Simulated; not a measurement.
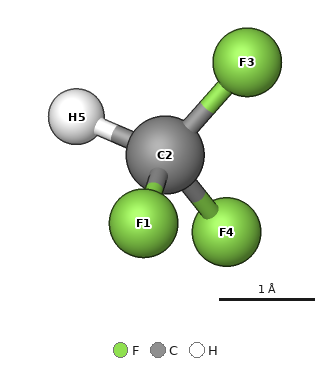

The input geometry (ball-and-stick view, seen at a tilt; atoms are numbered from 1 in the order of the input). Bond lengths as drawn: C–F 1.35 Å and C–H 1.11 Å.

# CHF$_{3}$: geometry relaxation

CHF$_{3}$, computed with RKS PBE0-D4/def2-TZVP.

Figures and captions count atoms from 1; the log counts them from 0 in places.

Input:
```yaml
crystal:
  periodic: [false, false, false]
  atoms:
    - {symbol: F, position_ang: [1.230926, -0.310035, 0.961763]}
    - {symbol: C, position_ang: [0.004669, -0.028573, 0.483448]}
    - {symbol: F, position_ang: [-0.819966, -0.988765, 0.941391]}
    - {symbol: F, position_ang: [-0.382306, 1.123362, 1.062253]}
    - {symbol: H, position_ang: [-0.006008, 0.036857, -0.621587]}
basis:
  gaussian: {orbitals: def2-TZVP}
hamiltonian: {xc: pbe0, dispersion: d4}
relax: {f_tol: 0.005, max_steps: 200}
```

Run on 4 threads of Arm Neoverse V1, 23 GiB of memory available, shared host.

Launch command:
```bash
dft run in.yaml --threads 4 --pin off --events-out ev --progress --plain --max-ram 9574MiB
```

The program's output:
```
Functional definition: PBE0
  name "PBE0"
  cite "Adamo & Barone, J. Chem. Phys. 110, 6158 (1999) doi:10.1063/1.478522"
  cite "Perdew, Burke & Ernzerhof, Phys. Rev. Lett. 77, 3865 (1996) doi:10.1103/PhysRevLett.77.3865"
  parent pbe
  parameter a = 0.25
  parameter kappa = 0.804
  parameter beta = 0.06672455060314922
  exchange = (1 - a)*pbe_x(kappa = kappa, mu = beta*pi^2/3) + a*exact_x
  correlation = pbe_c(beta = beta)
692 factors; their error is unknown
mean field evaluation 1: about -9197.5741 eV, gradient 3.6e1 eV
mean field evaluation 2: about -9196.2580 eV, gradient 4.8e1 eV
mean field evaluation 4: about -9199.1671 eV, gradient 8.5e-1 eV
mean field evaluation 8: about -9199.1960 eV, gradient 3.4e-1 eV
mean field evaluation 16: about -9199.1961 eV, gradient 1.9e-5 eV
mean field -9199.19608270 eV, -338.0642206001 hartree, gradient 1.9e-5 eV, S^2 0.000000; 0 other end points of the search recorded, 0 dependent functions left out
the calculation of the forces begins
reference -9199.19609717 eV, -338.0642211321 hartree; 17, 17 occupied and 113, 113 virtual orbitals, 692 factors
relax step   1: F+E_penalty+E_count = -9199.23437280 eV  Δ(F+E_penalty+E_count) = +0.000e0 eV  max|allowed force component| = 1.283e0 eV/Å  Δτ_max = 0.0000 Å  (26 SCF iters, accepted)
these checks for a lower state are left out or cut short: starts, cluster_reference, orbital_swaps, neighbouring_geometries, increment
692 factors; their error is unknown
mean field -9199.23527443 eV, -338.0656608696 hartree, gradient 1.7e-5 eV, S^2 0.000000; 0 other end points of the search recorded, 0 dependent functions left out
the calculation of the forces begins
reference -9199.23528891 eV, -338.0656614018 hartree; 17, 17 occupied and 113, 113 virtual orbitals, 692 factors
relax step   2: F+E_penalty+E_count = -9199.27354206 eV  Δ(F+E_penalty+E_count) = -3.917e-2 eV  max|allowed force component| = 3.191e-1 eV/Å  Δτ_max = 0.0296 Å  (29 SCF iters, accepted)
these checks for a lower state are left out or cut short: starts, cluster_reference, orbital_swaps, neighbouring_geometries, increment
692 factors; their error is unknown
mean field evaluation 32: about -9199.2386 eV, gradient 1.7e-5 eV
mean field -9199.23860549 eV, -338.0657832837 hartree, gradient 1.7e-5 eV, S^2 0.000000; 0 other end points of the search recorded, 0 dependent functions left out
the calculation of the forces begins
reference -9199.23861997 eV, -338.0657838162 hartree; 17, 17 occupied and 113, 113 virtual orbitals, 692 factors
relax step   3: F+E_penalty+E_count = -9199.27688113 eV  Δ(F+E_penalty+E_count) = -3.339e-3 eV  max|allowed force component| = 1.275e-2 eV/Å  Δτ_max = 0.0074 Å  (30 SCF iters, accepted)
these checks for a lower state are left out or cut short: starts, cluster_reference, orbital_swaps, neighbouring_geometries, increment
692 factors; their error is unknown
mean field -9199.23860909 eV, -338.0657834161 hartree, gradient 1.7e-5 eV, S^2 0.000000; 0 other end points of the search recorded, 0 dependent functions left out
the calculation of the forces begins
reference -9199.23862358 eV, -338.0657839485 hartree; 17, 17 occupied and 113, 113 virtual orbitals, 692 factors
relax step   4: F+E_penalty+E_count = -9199.27688481 eV  Δ(F+E_penalty+E_count) = -3.681e-6 eV  max|allowed force component| = 1.174e-3 eV/Å  Δτ_max = 0.0004 Å  (32 SCF iters, accepted)
692 factors; their error is unknown
mean field evaluation 64: about -9199.2386 eV, gradient 1.7e-5 eV
```

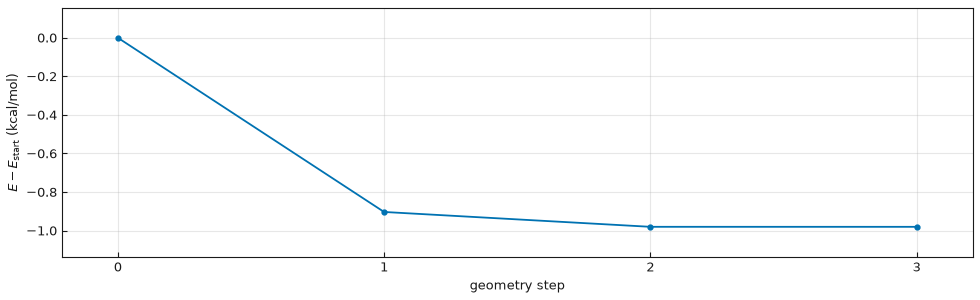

Progress of the relaxation, step by step (the first geometry is step 0 here and step 1 in the log).

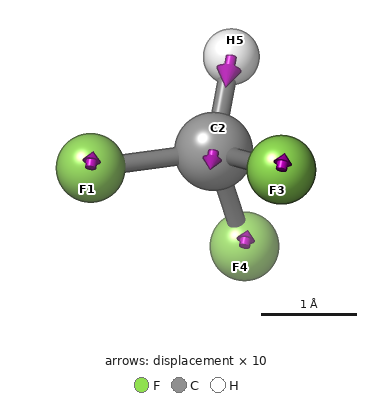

The starting structure with the displacements as pink arrows, magnified 10 times (ball-and-stick view, seen at an oblique angle). The two geometries are laid on each other by the best rigid fit. The energy falls by 0.98 kcal/mol in 3 geometry steps. Largest force component: 1.3 eV/Å at the start, 0.0012 eV/Å at the end. The largest move after the best rigid fit is that of H5, 0.037 Å. Largest moves by element: H 0.037 Å, C 0.022 Å, F 0.020 Å. Among the contacts that change: C2–F3 1.346 → 1.331 Å, C2–H5 1.107 → 1.093 Å. (Atoms are counted from 1 in the order of the input.)

```
mean field -9199.23860909 eV, -338.0657834161 hartree, gradient 1.7e-5 eV, S^2 0.000000; 1 other end points of the search recorded, 0 dependent functions left out
the calculation of the forces begins
reference -9199.23862358 eV, -338.0657839485 hartree; 17, 17 occupied and 113, 113 virtual orbitals, 692 factors
Total energy: -9199.27689930 eV, -338.0671905555 hartree
Atom 0 at     1.231298    -0.308997     0.942205 Å, force    -0.000234     0.000046    -0.000057 eV/Å
Atom 1 at     0.004883    -0.029885     0.505565 Å, force     0.000011    -0.000068     0.001174 eV/Å
Atom 2 at    -0.820533    -0.988038     0.921824 Å, force     0.000161     0.000176    -0.000053 eV/Å
Atom 3 at    -0.382675     1.125063     1.042730 Å, force     0.000072    -0.000216    -0.000081 eV/Å
Atom 4 at    -0.005658     0.034703    -0.585055 Å, force    -0.000011     0.000062    -0.000982 eV/Å
Dipole moment:    -0.003122     0.019129    -0.323032 e Å
```

Trajectory as extended XYZ (Å, eV, eV/Å), 4 frames, from step=1 to step=4:
```
5
Properties=species:S:1:pos:R:3:forces:R:3 step=1 energy=-9199.23437
F     1.2309   -0.3100    0.9618   -0.4109   0.1198  -0.6061
C     0.0047   -0.0286    0.4834    0.0124  -0.0760   1.2832
F    -0.8200   -0.9888    0.9414    0.2691   0.3448  -0.5993
F    -0.3823    1.1234    1.0623    0.1240  -0.3554  -0.6396
H    -0.0060    0.0369   -0.6216    0.0054  -0.0332   0.5618
5
Properties=species:S:1:pos:R:3:forces:R:3 step=2 energy=-9199.27354
F     1.2349   -0.3099    0.9457   -0.2555   0.0612  -0.1455
C     0.0048   -0.0297    0.5017    0.0031  -0.0188   0.3191
F    -0.8229   -0.9910    0.9253    0.1711   0.2024  -0.1413
F    -0.3838    1.1283    1.0466    0.0800  -0.2369  -0.1665
H    -0.0057    0.0351   -0.5920    0.0013  -0.0079   0.1342
5
Properties=species:S:1:pos:R:3:forces:R:3 step=3 energy=-9199.27688
F     1.2313   -0.3090    0.9421    0.0039  -0.0010   0.0037
C     0.0049   -0.0299    0.5056    0.0000  -0.0001   0.0013
F    -0.8205   -0.9880    0.9217   -0.0026  -0.0032   0.0037
F    -0.3827    1.1250    1.0426   -0.0012   0.0035   0.0040
H    -0.0057    0.0347   -0.5847   -0.0001   0.0008  -0.0127
5
Properties=species:S:1:pos:R:3:forces:R:3 step=4 energy=-9199.27688
F     1.2313   -0.3090    0.9422   -0.0002   0.0000  -0.0001
C     0.0049   -0.0299    0.5056    0.0000  -0.0001   0.0012
F    -0.8205   -0.9880    0.9218    0.0002   0.0002  -0.0001
F    -0.3827    1.1251    1.0427    0.0001  -0.0002  -0.0001
H    -0.0057    0.0347   -0.5851    0.0000   0.0001  -0.0010
```

Key numbers:

```tsv
quantity	value
outcome	converged
total energy	−9199.2769 eV
mean-field energy	−9199.2386 eV
dispersion energy	−0.0383 eV
SCF solution under orbital rotations	stable
largest force (length of the vector) at the end	0.001 eV/Å
dipole moment	1.55 D
wall time	4 s (CPU time 14 s)
peak memory	0.45 GiB
```
